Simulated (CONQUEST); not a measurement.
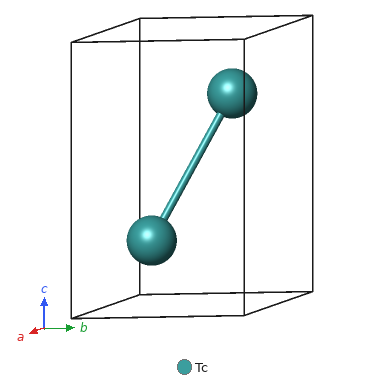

System: Tc, space group P6_3/mmc (No. 194). The picture shows the conventional cell.

The given structure:
```cif
data_structure
_symmetry_space_group_name_H-M 'P 1'
_symmetry_Int_Tables_number 1
_cell_length_a 2.7400
_cell_length_b 4.3980
_cell_length_c 4.7458
_cell_angle_alpha 90.000
_cell_angle_beta 90.000
_cell_angle_gamma 90.000
_cell_volume 57.19
loop_
_atom_site_label
_atom_site_type_symbol
_atom_site_fract_x
_atom_site_fract_y
_atom_site_fract_z
_atom_site_occupancy
Tc1 Tc 0.00000 0.75000 0.33333 1
Tc2 Tc 0.50000 0.75000 0.83333 1
Tc3 Tc 0.00000 0.25000 0.66667 1
Tc4 Tc 0.50000 0.25000 0.16667 1
```

Computed with CONQUEST 1.3: DFT in numerical atomic orbitals with pseudopotentials, no spin polarisation; energies at scaled volumes of the given cell, shape and fractions fixed, counted from the fit's minimum, third-order Birch-Murnaghan fit. Level: PBE.

| setting | value |
| --- | --- |
| k mesh | 6×4×4 |
| occupations | Fermi–Dirac |
| smearing width | 0.05 eV |
| potentials | PseudoDojo NC PBE |
| program settings | basis DZP, grid points 32,48,48 |

What does the calculation give for the energy and pressure against volume? The volume takes the values 13.44, 13.73, 14.01, 14.30, 14.58, 14.87, 15.16 Å³/atom.

A third-order Birch–Murnaghan fit gives V0 = 14.74 Å³/atom, B0 = 298 GPa and B′ = 4.1. The energy is 125 meV/atom at volume 13.44 Å³/atom and 10 meV/atom at 15.16 Å³/atom; the lowest computed point is at volume 14.87 Å³/atom (1 meV/atom). The pressure falls from 33.64 GPa at volume 13.44 Å³/atom to −7.45 GPa at 15.16 Å³/atom, and changes sign near 14.74 Å³/atom.

| volume (Å³/atom) | energy (meV/atom) | pressure (GPa) |
| --- | --- | --- |
| 13.44 | 125 | 33.64 |
| 13.73 | 74 | 24.54 |
| 14.01 | 37 | 16.88 |
| 14.30 | 13 | 9.74 |
| 14.58 | 2 | 3.36 |
| 14.87 | 1 | −2.61 |
| 15.16 | 10 | −7.45 |

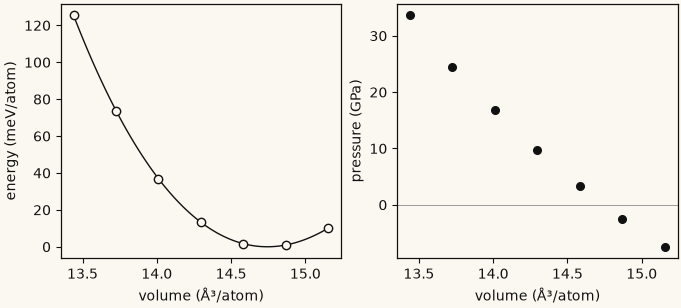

Caveats: coarse k mesh; shape and atomic fractions are frozen while scaling, which makes layered, chain and framework solids too stiff.

The PBE equation of state behind this took 6.4 min of wall time on one thread of AMD EPYC 9R45 (Zen 5). The host was shared with other jobs, which can slow a run.
